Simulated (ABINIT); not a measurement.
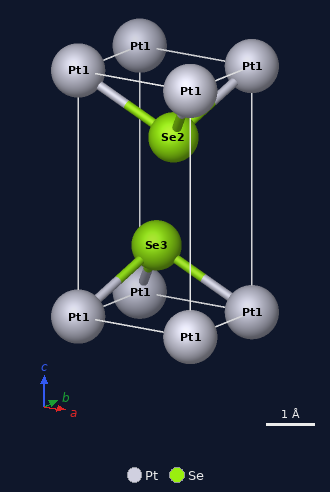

Fig. 1: The structure (ball-and-stick view of the cell of the calculation, seen slightly off an axis; atoms are numbered from 1 in the order of the input). An atom can appear more than once, as a periodic image.

# PtSe2: single-point calculation

The run: single-point calculation of PtSe2 (3 atoms in the cell). Method and program: Kohn-Sham DFT of a periodic cell, PBE, JTH PAW PBE v2.0, no spin polarisation (ABINIT 10.8.3).

The structure derives from an entry of the Crystallography Open Database. The geometry was changed: uniaxial strain of 4 %.

Input file
```
# Pseudopotentials
pp_dirpath "./"
pseudos "Pt.GGA_PBE-JTH.xml, Se.GGA_PBE-JTH.xml"

# Structure
acell 3*1.0 Angstrom
rprim
     3.7240000000     0.0000000000     0.0000000000
    -1.8620000000     3.2250786037     0.0000000000
     0.0000000000     0.0000000000     5.2644800000
ntypat 2
znucl 78 34
natom 3
typat 1 2 2
xcart
     0.0000000000     0.0000000000     0.0000000000
     3.5186700444     2.0315050969     7.4613190414
    -0.0000000004     4.0630101945     2.4871063471
chkprim 0
chksymtnons 0
tolsym 1.0e-6

# Plane-wave basis
ecut 16.0
pawecutdg 32.0
pawxcdev 0

# k points
kptopt 1
ngkpt 8 8 5
nshiftk 1
shiftk 0.0 0.0 0.0

# Exchange and correlation
ixc 11

# Bands and occupations
nband 15
occopt 3
tsmear 0.00183747

# SCF cycle
nstep 100
tolvrs 1.0e-9

# Output
iomode 3
prtwf 0
prteig 0
prtebands 0
enunit 2
prtden 1
prtvha 1
prtvclmb 1
prtpot 1
```

Launched with:
```bash
abinit run.abi > log 2>&1
```

What the program printed
```
.Version 10.8.3 of ABINIT
 Symmetries : space group P-3 m 1 (#164); Bravais hP (primitive hexag.)
================================================================================
 Values of the parameters that define the memory need of the present run
     intxc =       0    ionmov =       0      iscf =      17    lmnmax =      18
     lnmax =       6     mgfft =      36  mpssoang =       3    mqgrid =    3001
     natom =       3  nloc_mem =       2    nspden =       1   nspinor =       1
    nsppol =       1      nsym =      12    n1xccc =       1    ntypat =       2
    occopt =       3   xclevel =       2
       mpw =        1317          nfft =       26244          nkpt =          40
 PAW method is used; the additional fine FFT grid is defined by:
   mgfftf=        54    nfftf =     69984
================================================================================
================================================================================

--------------------------------------------------------------------------------
------------- Echo of variables that govern the present computation ------------
--------------------------------------------------------------------------------
 -outvars: echo values of preprocessed input variables --------
            acell      1.8897261259E+00  1.8897261259E+00  1.8897261259E+00 Bohr
              amu      1.95080000E+02  7.89600000E+01
          chkprim           0
      chksymtnons           0
             ecut      1.60000000E+01 Hartree
           enunit           2
              ixc          11
         kptrlatt        8    0    0      0    8    0      0    0    5
          kptrlen      4.97421270E+01
            natom           3
            nband          15
            ngfft          27      27      36
          ngfftdg          36      36      54
             nkpt          40
            nstep         100
             nsym          12
           ntypat           2
           occopt           3
        pawecutdg      3.20000000E+01 Hartree
         pawxcdev           0
        prtebands           0
           prteig           0
           prtpot           1
         prtvclmb           1
           prtvha           1
            prtwf           0
            rprim      3.7240000000E+00  0.0000000000E+00  0.0000000000E+00
                      -1.8620000000E+00  3.2250786037E+00  0.0000000000E+00
                       0.0000000000E+00  0.0000000000E+00  5.2644800000E+00
          spgroup         164
           tolsym      1.00000000E-06
           tolvrs      1.00000000E-09
           tsmear      1.83747000E-03 Hartree
            typat      1  2  2
           useylm           1
           xangst      0.0000000000E+00  0.0000000000E+00  0.0000000000E+00
                       1.8620000000E+00  1.0750262012E+00  3.9483599991E+00
                       9.4261207053E-18  2.1500524025E+00  1.3161200009E+00
            xcart      0.0000000000E+00  0.0000000000E+00  0.0000000000E+00
                       3.5186700464E+00  2.0315050985E+00  7.4613190448E+00
                       1.7812786563E-17  4.0630101970E+00  2.4871063505E+00
             xred      0.0000000000E+00  0.0000000000E+00  0.0000000000E+00
                       6.6666666667E-01  3.3333333333E-01  7.4999999983E-01
                       3.3333333333E-01  6.6666666667E-01  2.5000000017E-01
            znucl       78.00000   34.00000

================================================================================

 chkinp: Checking input parameters for consistency.

================================================================================
== DATASET  1 ==================================================================

--- !DatasetInfo
iteration_state: {dtset: 1, }
dimensions: {natom: 3, nkpt: 40, mband: 15, nsppol: 1, nspinor: 1, nspden: 1, mpw: 1317, }
cutoff_energies: {ecut:  16.0, pawecutdg:  32.0, }
electrons: {nelect:   2.20000000E+01, charge:   0.00000000E+00, occopt:   3.00000000E+00, tsmear:   1.83747000E-03, }
meta: {optdriver: 0, ionmov: 0, optcell: 0, iscf: 17, paral_kgb: 0, }
...

 Exchange-correlation functional for the present dataset will be:
  GGA: Perdew-Burke-Ernzerhof functional - ixc=11
  J.P.Perdew, K.Burke, M.Ernzerhof, PRL 77, 3865 (1996)

 Real(R)+Recip(G) space primitive vectors, cartesian coordinates (Bohr,Bohr^-1):
 R(1)=  7.0373401  0.0000000  0.0000000  G(1)=  0.1420991  0.0820410  0.0000000
 R(2)= -3.5186700  6.0945153  0.0000000  G(2)=  0.0000000  0.1640820  0.0000000
 R(3)=  0.0000000  0.0000000  9.9484254  G(3)=  0.0000000  0.0000000  0.1005184
 Unit cell volume ucvol=  4.2667978E+02 bohr^3
 Angles (23,13,12)=  9.00000000E+01  9.00000000E+01  1.20000000E+02 degrees

 Coarse grid specifications (used for wave-functions):

 getcut: wavevector=  0.0000  0.0000  0.0000  ngfft=  27  27  36
         ecut(hartree)=     16.000   => boxcut(ratio)=   2.00966

 Fine grid specifications (used for densities):

 getcut: wavevector=  0.0000  0.0000  0.0000  ngfft=  36  36  54
         ecut(hartree)=     32.000   => boxcut(ratio)=   2.00888

--- Pseudopotential description ------------------------------------------------
- pspini: atom type   1  psp file is ./Pt.GGA_PBE-JTH.xml
 Pseudopotential format is: paw10
 basis_size (lnmax)=  6 (lmn_size= 18), orbitals=   0   0   1   1   2   2
 Spheres core radius: rc_sph= 2.51621648
 Shapefunction is SIN type: shapef(r)=[sin(pi*r/rshp)/(pi*r/rshp)]**2
 Radius for shape functions =  2.25451594
 Compensation charge density is not taken into account in XC energy/potential

- pspini: atom type   2  psp file is ./Se.GGA_PBE-JTH.xml
 Pseudopotential format is: paw10
 basis_size (lnmax)=  4 (lmn_size=  8), orbitals=   0   0   1   1
 Spheres core radius: rc_sph= 2.21132333
 Shapefunction is BESSEL type: shapef(r,l)=aa(1,l)*jl(q(1,l)*r)+aa(2,l)*jl(q(2,l)*r)
 Radius for shape functions =  2.00656599
 Compensation charge density is not taken into account in XC energy/potential

   2.07420303E+03                                ecore*ucvol(ha*bohr**3)
--------------------------------------------------------------------------------

================================================================================

--- !BeginCycle
iteration_state: {dtset: 1, }
solver: {iscf: 17, nstep: 100, nline: 4, wfoptalg: 10, }
tolerances: {tolvrs: 1.00E-09, }
...

     iter   Etot(hartree)      deltaE(h)  residm     nres2
 ETOT  1  -46.149562063496    -4.615E+01 5.944E-02 1.095E+01
 ETOT  2  -46.323163373224    -1.736E-01 7.010E-03 1.374E+01
 ETOT  3  -46.202767782910     1.204E-01 5.625E-03 9.752E-01
 ETOT  4  -46.218529049484    -1.576E-02 2.742E-03 2.285E-01
 ETOT  5  -46.218758247874    -2.292E-04 2.241E-03 2.827E-02
 ETOT  6  -46.218769859685    -1.161E-05 6.966E-04 2.062E-03
 ETOT  7  -46.218783820163    -1.396E-05 5.455E-04 1.009E-03
 ETOT  8  -46.218795371484    -1.155E-05 1.897E-04 1.475E-03
 ETOT  9  -46.218794706652     6.648E-07 8.207E-05 9.408E-04
 ETOT 10  -46.218795652634    -9.460E-07 4.863E-05 7.082E-04
 ETOT 11  -46.218794864316     7.883E-07 4.227E-05 4.649E-04
 ETOT 12  -46.218793294575     1.570E-06 1.770E-05 2.615E-06
 ETOT 13  -46.218793588704    -2.941E-07 2.265E-05 7.397E-06
 ETOT 14  -46.218793566408     2.230E-08 9.189E-06 7.421E-08
 ETOT 15  -46.218793571476    -5.068E-09 1.214E-05 2.433E-07
 ETOT 16  -46.218793570681     7.950E-10 4.801E-06 1.620E-08
 ETOT 17  -46.218793570768    -8.681E-11 6.479E-06 3.246E-10

 At SCF step   17       nres2   =  3.25E-10 < tolvrs=  1.00E-09 =>converged.

 Cartesian components of stress tensor (hartree/bohr^3)
  sigma(1 1)= -1.50898641E-04  sigma(3 2)=  0.00000000E+00
  sigma(2 2)= -1.50898641E-04  sigma(3 1)=  0.00000000E+00
  sigma(3 3)= -6.83445961E-05  sigma(2 1)=  0.00000000E+00

--- !ResultsGS
iteration_state: {dtset: 1, }
comment   : Summary of ground state results
lattice_vectors:
- [  7.0373401,   0.0000000,   0.0000000, ]
- [ -3.5186700,   6.0945153,   0.0000000, ]
- [  0.0000000,   0.0000000,   9.9484254, ]
lattice_lengths: [   7.03734,    7.03734,    9.94843, ]
lattice_angles: [ 90.000,  90.000, 120.000, ] # degrees, (23, 13, 12)
lattice_volume:   4.2667978E+02
convergence: {deltae: -8.681E-11, res2:  3.246E-10, residm:  6.479E-06, diffor: null, }
etotal    :  -4.62187936E+01
entropy   :   0.00000000E+00
fermie    :   1.24946805E-01
cartesian_stress_tensor: # hartree/bohr^3
- [ -1.50898641E-04,   0.00000000E+00,   0.00000000E+00, ]
- [  0.00000000E+00,  -1.50898641E-04,   0.00000000E+00, ]
- [  0.00000000E+00,   0.00000000E+00,  -6.83445961E-05, ]
pressure_GPa:   3.6300E+00
xred      :
- [  0.0000E+00,   0.0000E+00,   0.0000E+00, Pt]
- [  6.6667E-01,   3.3333E-01,   7.5000E-01, Se]
- [  3.3333E-01,   6.6667E-01,   2.5000E-01, Se]
cartesian_forces: # hartree/bohr
- [  3.82622580E-29,  -9.57264748E-29,  -0.00000000E+00, ]
- [ -3.82622580E-29,   3.68178749E-29,  -2.08209693E-03, ]
- [  0.00000000E+00,   5.89085999E-29,   2.08209693E-03, ]
force_length_stats: {min:   1.03090050E-28, max:   2.08209693E-03, mean:   1.38806462E-03, }
...

 Integrated electronic density in atomic spheres:
 ------------------------------------------------
 Atom  Sphere_radius  Integrated_density
    1        2.51622          8.67924144
    2        2.21132          3.88954188
    3        2.21132          3.88954188

================================================================================

 ----iterations are completed or convergence reached----

 Mean square residual over all n,k,spin=   12.484E-09; max=  64.787E-07
 reduced coordinates (array xred) for    3 atoms
       0.000000000000      0.000000000000      0.000000000000
       0.666666666667      0.333333333333      0.749999999831
       0.333333333333      0.666666666667      0.250000000169
 rms dE/dt=  9.7645E-03; max dE/dt=  2.0714E-02; dE/dt below (all hartree)
    1       0.000000000000      0.000000000000      0.000000000000
    2       0.000000000000     -0.000000000000      0.020713585989
    3       0.000000000000     -0.000000000000     -0.020713585989

 cartesian coordinates (angstrom) at end:
    1      0.00000000000000     0.00000000000000     0.00000000000000
    2      1.86200000000000     1.07502620123333     3.94835999911111
    3      0.00000000000000     2.15005240246667     1.31612000088889

 cartesian forces (hartree/bohr) at end:
    1      0.00000000000000    -0.00000000000000    -0.00000000000000
    2     -0.00000000000000     0.00000000000000    -0.00208209693152
    3      0.00000000000000     0.00000000000000     0.00208209693152
 frms,max,avg= 9.8150991E-04 2.0820969E-03   0.000E+00  0.000E+00  0.000E+00 h/b

 cartesian forces (eV/Angstrom) at end:
    1      0.00000000000000    -0.00000000000000    -0.00000000000000
    2     -0.00000000000000     0.00000000000000    -0.10706572897725
    3      0.00000000000000     0.00000000000000     0.10706572897725
 frms,max,avg= 5.0471269E-02 1.0706573E-01   0.000E+00  0.000E+00  0.000E+00 e/A
 length scales=  1.889726125908  1.889726125908  1.889726125908 bohr
              =  1.000000000000  1.000000000000  1.000000000000 angstroms
 Fermi (or HOMO) energy (hartree) =   0.12495   Average Vxc (hartree)=  -0.38335
 Eigenvalues (hartree) for nkpt=  40  k points:
 kpt#   1, nband= 15, wtk=  0.00313, kpt=  0.0000  0.0000  0.0000 (reduced coord)
  -0.44030   -0.35010   -0.13119   -0.10063   -0.10063   -0.01685   -0.01685    0.02912
   0.09019    0.09019    0.13495    0.17868    0.17868    0.26747    0.27287
      occupation numbers for kpt#   1
   2.00000    2.00000    2.00000    2.00000    2.00000    2.00000    2.00000    2.00000
   2.00000    2.00000    0.00861    0.00000    0.00000    0.00000    0.00000
 prteigrs : prtvol=0 or 1, do not print more k-points.

 Fermi (or HOMO) energy (eV) =   3.39998   Average Vxc (eV)= -10.43152
 Eigenvalues (   eV  ) for nkpt=  40  k points:
 kpt#   1, nband= 15, wtk=  0.00313, kpt=  0.0000  0.0000  0.0000 (reduced coord)
 -11.98107   -9.52684   -3.56977   -2.73829   -2.73829   -0.45852   -0.45852    0.79246
   2.45418    2.45418    3.67215    4.86224    4.86224    7.27817    7.42526
 prteigrs : prtvol=0 or 1, do not print more k-points.

--- !EnergyTerms
iteration_state     : {dtset: 1, }
comment             : Components of total free energy in Hartree
kinetic             :  1.47407045950701E+01
hartree             :  8.61954927820693E+00
xc                  : -1.55424677321534E+01
Ewald energy        : -4.22334480748845E+01
psp_core            :  4.86126399048876E+00
local_psp           : -2.61527849499332E+01
PAW spherical_terms :  9.48853916675521E+00
internal            : -4.62186437264501E+01
'-kT*entropy'       : -1.57938162175554E-04
total_energy        : -4.62188016646123E+01
total_energy_eV     : -1.25767766392215E+03
...

--- !EnergyTermsDC
iteration_state     : {dtset: 1, }
comment             : '"Double-counting" decomposition of free energy'
band_energy         : -1.94353615676832E+00
Ewald energy        : -4.22334480748845E+01
psp_core            :  4.86126399048876E+00
xc_dc               : -1.36119896257235E+01
PAW spherical_terms :  6.70907423428183E+00
internal            : -4.62186356326058E+01
'-kT*entropy'       : -1.57938162175554E-04
total_energy_dc     : -4.62187935707679E+01
total_energy_dc_eV  : -1.25767744367743E+03
...

--- !EnergyTermsWithPAWCore
iteration_state     : {dtset: 1, }
comment             : 'Components of total free energy, including PAW core contributions'
Total energy        : -2.32739638656627E+04
Total energy DC     : -2.32739638575689E+04
Total energy (eV)   : -6.33316820223553E+05
Total energy DC (eV): -6.33316820003308E+05
...

 Cartesian components of stress tensor (hartree/bohr^3)
  sigma(1 1)= -1.50898641E-04  sigma(3 2)=  0.00000000E+00
  sigma(2 2)= -1.50898641E-04  sigma(3 1)=  0.00000000E+00
  sigma(3 3)= -6.83445961E-05  sigma(2 1)=  0.00000000E+00

-Cartesian components of stress tensor (GPa)         [Pressure=  3.6300E+00 GPa]
- sigma(1 1)= -4.43959130E+00  sigma(3 2)=  0.00000000E+00
- sigma(2 2)= -4.43959130E+00  sigma(3 1)=  0.00000000E+00
- sigma(3 3)= -2.01076744E+00  sigma(2 1)=  0.00000000E+00

== END DATASET(S) ==============================================================
================================================================================

 -outvars: echo values of variables after computation  --------
            acell      1.8897261259E+00  1.8897261259E+00  1.8897261259E+00 Bohr
           etotal     -4.6218793571E+01
            fcart      3.8262258007E-29 -9.5726474827E-29 -0.0000000000E+00
                      -3.8262258007E-29  3.6817874933E-29 -2.0820969315E-03
                       0.0000000000E+00  5.8908599893E-29  2.0820969315E-03
            rprim      3.7240000000E+00  0.0000000000E+00  0.0000000000E+00
                      -1.8620000000E+00  3.2250786037E+00  0.0000000000E+00
                       0.0000000000E+00  0.0000000000E+00  5.2644800000E+00
           strten     -1.5089864127E-04 -1.5089864132E-04 -6.8344596144E-05
                       0.0000000000E+00  0.0000000000E+00  0.0000000000E+00
           xangst      0.0000000000E+00  0.0000000000E+00  0.0000000000E+00
                       1.8620000000E+00  1.0750262012E+00  3.9483599991E+00
                       9.4261207053E-18  2.1500524025E+00  1.3161200009E+00
             xred      0.0000000000E+00  0.0000000000E+00  0.0000000000E+00
                       6.6666666667E-01  3.3333333333E-01  7.4999999983E-01
                       3.3333333333E-01  6.6666666667E-01  2.5000000017E-01
 Calculation completed.
```

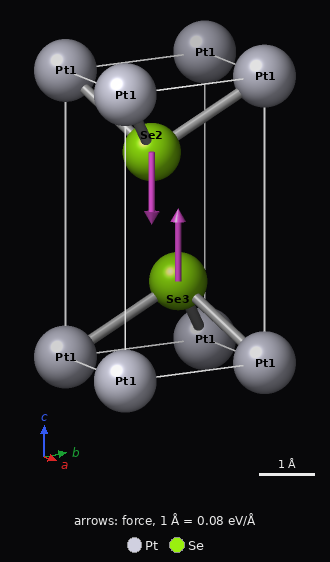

Fig. 2: Forces on the atoms as pink arrows (ball-and-stick view of the cell of the calculation, seen slightly off an axis; atoms are numbered from 1 in the order of the input). The largest act on Se2, Se3 (0.11 eV/Å). The geometry is not a stationary point of this energy.

Results in brief

```tsv
quantity	value
outcome	converged
space group (tolerance 0.01 Å)	P-3m1 (164)
electrons treated	22
free energy	−1257.6774 eV
Fermi energy	3.400 eV
gap on the k-point mesh	none (metallic)
pressure	3.63 GPa
largest force (length of the vector)	0.107 eV/Å
hardware	1 thread of Arm Neoverse V1, 24 GiB of memory available, shared host
wall time	39 s
peak memory	0.13 GiB
```

Remarks

Spin–orbit coupling is left out, which matters for Pt.
